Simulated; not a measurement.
# HgBr (Kuzminite, I4/mmm): from the cell to its phonons, part 2 of 2

How does HgBr (Kuzminite, I4/mmm) vibrate, and is this structure a minimum?

DFT PBEsol, scalar-relativistic, plane waves, PAW.

So far: Set-up; Relaxation. The relaxed cell has a = 4.613, c = 11.172 Å (conventional setting).

The database entry behind the starting cell is an old determination (1926), so it need not match the best structure at ambient conditions.

## 3. Tight relaxation

Phonons need a cell at rest on their own settings, so the relaxation is repeated with tight tolerances on forces and stress, using the mesh and the filling of the phonon run that follows.

The input, input.yaml:

```yaml
crystal:
  lattice:
    - [-2.3062798005, 2.3062798005, 5.5862044188]
    - [2.3062798005, -2.3062798005, 5.5862044188]
    - [2.3062798005, 2.3062798005, -5.5862044188]
  atoms:
    - { symbol: Hg, position: [0.1154548206, 0.1154548206, 0.0] }
    - { symbol: Hg, position: [0.8845451794, 0.8845451794, 0.0] }
    - { symbol: Br, position: [0.344958588, 0.344958588, 0.0] }
    - { symbol: Br, position: [0.655041412, 0.655041412, 0.0] }
kpoints:
  mp_grid: { grid: [8, 8, 8] }
hamiltonian:
  xc: pbesol
scf:
  occupations: { method: fixed }
output:
  forces: true
  stress: true
  eigenvalues: true
  write_density: true
  write_potential: true
  elf: true
  volumetric_format: npy
relax:
  adjacent_minimum: "off"
  f_tol: 0.001
  max_steps: 60
  cell: { stress_tol: 0.01 }
```

Launch:

```sh
> dft run input.yaml --threads 4 --pin off --max-ram 14336MiB --backend cpu --events-out ev --progress --plain --runs-dir out
```

Numbers of over 12 decimals in the logs are rounded to 6 here.

What it wrote:

```text
[...]
Crystal: 4 atoms, lattice volume = 118.850 Å³
Basis set: ecut = 420 eV, 2347 PW (Γ), exchange–correlation on 90×90×90 points (8 copies of the dense FFT grid, shifted against one another)
Bands: 33, of which v1, the nominal top of the filled ones, is band 27 counted from 1 (26 counted from 0)
Symmetry: 16 space group operations
[...]
k-points: 59 of 512
[...]
--- Relaxed structure (4 steps of the walk, 3 accepted, 1 SCFs on fresh bases) ---
[...]
cell:  # Å, volume = 118.8025 Å³
    - [-2.305574, 2.305574, 5.587370]
    - [2.305574, -2.305574, 5.587370]
    - [2.305574, 2.305574, -5.587370]
  atoms:
    - { symbol: Hg, position: [0.115438, 0.115438, 0] }
    - { symbol: Hg, position: [0.884562, 0.884562, 0] }
    - { symbol: Br, position: [0.344934, 0.344934, 0] }
    - { symbol: Br, position: [0.655066, 0.655066, 0] }
[key lines of the parts left out:]
SCF converged after 6 iterations
Free energy (F): -32810.572695 eV
Fermi energy:    6.093844 eV
P = ⅓ Tr σ = -0.0000 GPa (-0.000 kbar)
```

Wall time 14 s (4 threads of Arm Neoverse V2, shared host); peak memory 0.57 GiB.

Little changed from the start: no atom moved by 0.005 Å and no cell edge by 0.1 %.

Numbers from this step:

```yaml
pressure: -3.92e-5 GPa
gap_on_the_k_mesh: 1.958 eV
volume_per_atom: 29.70 Å³
direct_gap_on_mesh: 2.638 eV
```

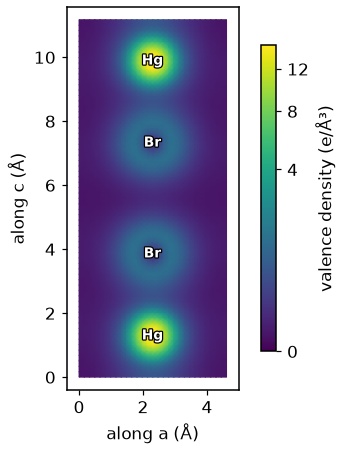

Valence density in the ac plane of the conventional cell at fractional y = 0.000, with atoms of Hg and Br within 0.2 Å of it. It is the smooth field of the valence electrons, not physical close to the nuclei. The map starts off the cell's origin, so that atoms lie inside it. The colour scale is stretched toward low values.

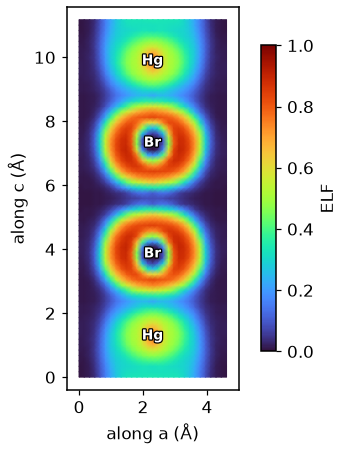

ELF in the ac plane of the conventional cell at fractional y = 0.000, with atoms of Hg and Br within 0.2 Å of it. It is the smooth field of the valence electrons, not physical close to the nuclei. The map starts off the cell's origin, so that atoms lie inside it.

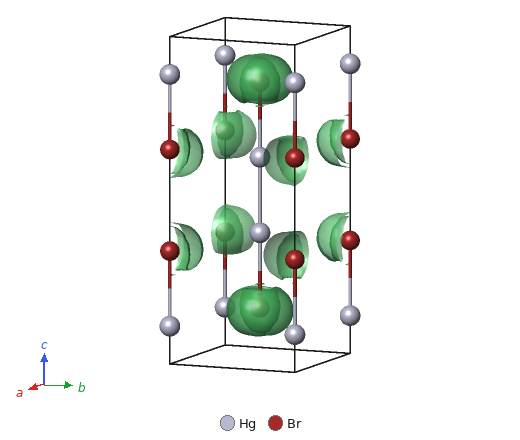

Surface of ELF = 0.82.

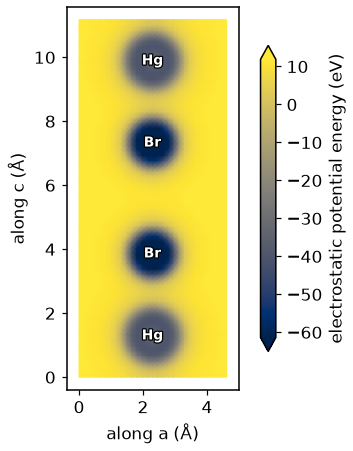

Electrostatic potential energy in the ac plane of the conventional cell at fractional y = 0.000, with atoms of Hg and Br within 0.2 Å of it. With pseudopotentials it is smooth inside the atoms' cores, unlike the true potential. The map starts off the cell's origin, so that atoms lie inside it.

The largest force component left is 0.60 meV/Å and the pressure is 0.000 GPa, within the tolerances set. The cell now holds 29.70 Å³/atom.

## 4. Linear response at the zone centre

The zone centre is the only wavevector solved here; it holds the modes that light can see, as far as symmetry allows. No field response is asked.

The input, input.yaml:

```yaml
crystal:
  lattice:
    - [-2.3055742883, 2.3055742883, 5.5873703075]
    - [2.3055742883, -2.3055742883, 5.5873703075]
    - [2.3055742883, 2.3055742883, -5.5873703075]
  atoms:
    - { symbol: Hg, position: [0.1154375966, 0.1154375966, 0.0] }
    - { symbol: Hg, position: [0.8845624034, 0.8845624034, 0.0] }
    - { symbol: Br, position: [0.3449344176, 0.3449344176, 0.0] }
    - { symbol: Br, position: [0.6550655824, 0.6550655824, 0.0] }
kpoints:
  mp_grid: { grid: [8, 8, 8] }
hamiltonian:
  xc: pbesol
scf:
  occupations: { method: fixed }
output:
  eigenvalues: true
phonons:
  method: dfpt
```

What it wrote:

```text
zone centre: on kpoints.mp_grid the ground state, and the responses unless they are solved on pairs of k-points, stand on 95 of the mesh's 512 k-points, reduced under 4 symmetry operations, with k and −k counted as one. Each operation leaves every solved displacement unchanged or reverses it
[...]
Crystal: 4 atoms, lattice volume = 118.803 Å³
Basis set: ecut = 420 eV, 2331 PW (Γ), exchange–correlation on 90×90×90 points (8 copies of the dense FFT grid, shifted against one another)
Bands: 33, of which v1, the nominal top of the filled ones, is band 27 counted from 1 (26 counted from 0)
Symmetry: 16 space group operations
k-points: 95 of 512 (irreducible under 4 space group operations, time reversal used)
[...]
SCF iter   1: F=—  HF=-32810.573664 eV  |F-HF|=—  |Δ(HF+E_count)|=         —  Δρ=2.43e-3  dr2=9.23e-3  ethr=1.77e-3  ⟨swp⟩=5.0  Hψ=11224  notcnv=0  defer=350
[...]
SCF iter   9: F=-32810.572695 eV  HF=-32810.572695 eV  |F-HF|=4.37e-11  |Δ(HF+E_count)|=  3.78e-10  Δρ=1.20e-7  dr2=3.07e-11  ethr=1.00e-12  ⟨swp⟩=13.6  Hψ=22347  notcnv=0
SCF 1 converged in 9 iterations: F = -32810.572695 eV  dr2 = 3.07e-11
[...]
DFPT response loops at Γ: preconditioner auto → Resta (q_TF=auto, 2.392 Å⁻¹)  ε∞=5.5 (no band partly filled); β = 1.00, the filter's whole step (`scf.mixing.beta` (0.50) is not read by the response loops at its default; to damp them type it under 1.00, their step now; it binds the ground state too); Broyden in place of MSR1
SCF converged after 9 iterations
Free energy (F): -32810.572695 eV
[...]
Internal energy: -32810.572695 eV  (E = F + TS)
E sigma→0 (E₀):  -32810.572695 eV
Fermi energy:    6.093844 eV
[...]
--- Band table (eV; the first three rows and the last of 95) ---
  k-point 0: bands = [... 23 lower, 4.3339, 4.3339, 4.8063, 4.8063, 9.1369, 11.9128, 11.9128, 12.8508, ... 2 higher]
  k-point 1: bands = [... 23 lower, 4.2399, 4.7522, 4.8774, 5.3917, 9.2356, 10.7147, 11.4440, 13.1223, ... 2 higher]
  k-point 2: bands = [... 23 lower, 4.0126, 4.5923, 5.4647, 5.4998, 9.4611, 10.4427, 10.9551, 12.4542, ... 2 higher]
  k-point 94: bands = [... 23 lower, 3.8226, 5.0865, 5.0865, 5.3401, 8.4900, 11.3766, 12.4801, 13.3215, ... 2 higher]
--- Phonons (Γ-DFPT): 4 representative perturbations + reference, on 95 of 512 k-points (Σ response iterations 12) ---
  k mesh reduced under 4 symmetry operations, with k and −k counted as one. Each operation leaves every solved displacement unchanged or reverses it
  ASR residual: 6.005e-5 → 0.000e0 eV/Å²; symmetrization residual: 9.410e-6 eV/Å²
  ASR residual per site (eV/Å²): 6.01e-5 6.01e-5 8.12e-6 8.12e-6
  Γ frequencies (cm⁻¹): 0.00 0.00 0.00 32.11 32.11 41.13 41.13 86.86 86.86 124.35 156.78 208.27
  non-analytic LO–TO correction: not included (Born effective charges unavailable; polar crystals: no LO–TO splitting at Γ)
```

Wall time 45 s (4 threads); peak memory 1.3 GiB; 2.9 min of CPU time.

Numbers from this step:

```
sum-rule residual before enforcement                    : 6.01e-5 eV/Å²
point group                                             : 4/mmm
highest optical mode at the zone centre (no LO-TO term) : 208.3 cm⁻¹
lowest optical zone-centre mode                         : 32.11 cm⁻¹
```

Without the LO-TO term. Patterns of degenerate modes are one choice out of their space. Modes at Γ, with each element's share of the kinetic energy:

| mode | frequency (cm⁻¹) | symmetry | Hg % | Br % |
| --- | --- | --- | --- | --- |
| 1 | 0.0 | acoustic | 72 | 28 |
| 2 | 0.0 | acoustic | 72 | 28 |
| 3 | 0.0 | acoustic | 72 | 28 |
| 4 | 32.1 | Eg | 97 | 3 |
| 5 | 32.1 | Eg | 97 | 3 |
| 6 | 41.1 | Eu | 28 | 72 |
| 7 | 41.1 | Eu | 28 | 72 |
| 8 | 86.9 | Eg | 3 | 97 |
| 9 | 86.9 | Eg | 3 | 97 |
| 10 | 124.3 | A1g | 32 | 68 |
| 11 | 156.8 | A2u | 28 | 72 |
| 12 | 208.3 | A1g | 68 | 32 |

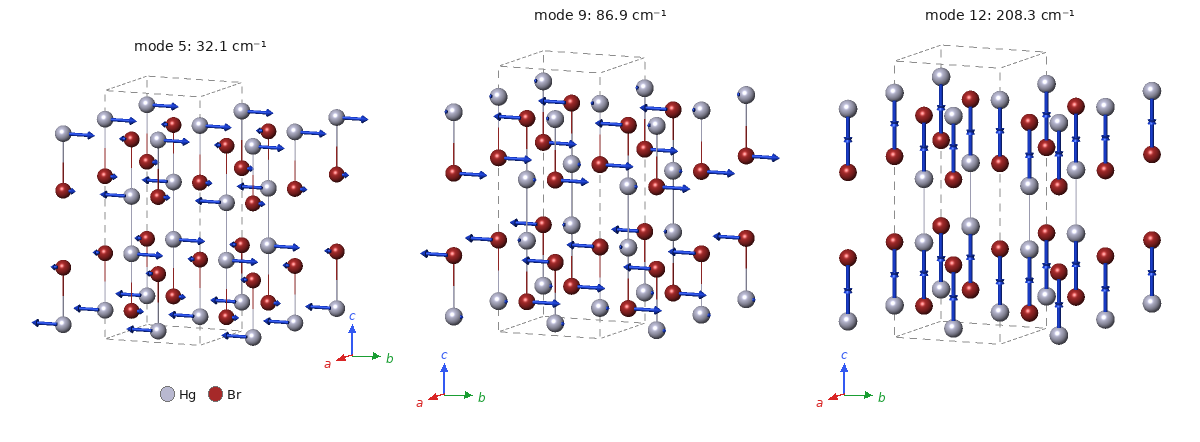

Displacement patterns of modes 5, 9 and 12 at Γ; arrows are exaggerated. 2×2×1 conventional cells are drawn. Some periodic images of atoms are drawn too.

Before it was imposed, the acoustic sum rule was missed by 6.0e-5 eV/Å². Small misses are needed for a sound result but don't prove that mesh and cutoff are converged. The lowest optical mode is real, 32.1 cm⁻¹.

## 5. Results

| Property | Result |
| --- | --- |
| space group after relaxation (within 0.01 Å) | I4/mmm |
| volume per atom | 29.7 Å³ |
| gap on the k-mesh | 1.96 eV |
| highest optical mode at the zone centre (no LO-TO term) | 208 cm⁻¹ |
| lowest optical zone-centre mode | 32.1 cm⁻¹ |
| imaginary modes at Γ (the only wavevector solved) | none |

In words: The structure is stable against zone-centre distortions, since no mode there is imaginary; other wavevectors were not solved, so zone-boundary instabilities are untested. Without the field, the optical modes at Γ span 32 to 208 cm⁻¹. No dispersion was computed. The highest mode in this list at Γ, 208.3 cm⁻¹, has its largest share on Hg (68 % of the kinetic energy). Spin-orbit coupling is left out, which can matter for the heavy elements here. These are harmonic frequencies at zero temperature: anharmonic shifts, linewidths and thermal expansion are left out.

Comparison with the measured values:

| quantity | measured | PBEsol, PAW |
| --- | --- | --- |
| Raman mode, Eg, libration of linear … (cm⁻¹) | 35.5 | 32 (-9.5 %) |
| Raman mode, Eg, zigzag deformation of … (cm⁻¹) | 91 | 87 (-4.5 %) |
| Raman mode, A1g, Hg-Hg stretch (cm⁻¹) | 136 | 124 (-8.6 %) |
| Raman mode, A1g, Br-Hg stretch (cm⁻¹) | 221 | 208 (-5.8 %) |

Measured values from pmc:6947549 (2019).

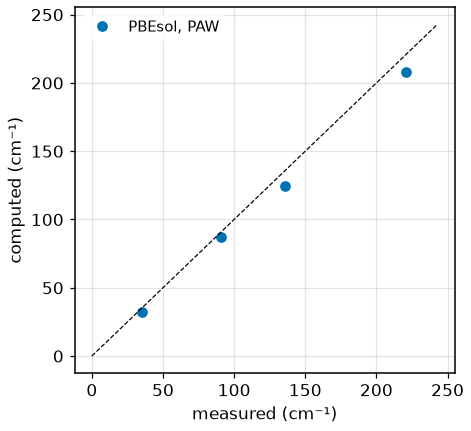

Computed against measured frequencies; the dashed line marks agreement.

Verdict: Measured modes were matched to the nearest mode of that symmetry; at PBEsol, PAW, 4 of them have a partner, and the computed frequencies miss them by 7.1 % on average (mean signed -7.1 %), which is a clear miss. The grades are ours: good and fair within 3 and 7 % for the Raman mode. For Raman mode the calculation has a static lattice, without zero-point motion or thermal expansion.

[Logs are printed without paths, hosts, clocks, repeated set-up lines and the standing remarks that a program may print on its own settings, such as how far it seeks lower states.]

[Hosts, paths, dates, database ids (printed as entryN), source tags and the programs' standing remarks are cut or masked in the printed files.]
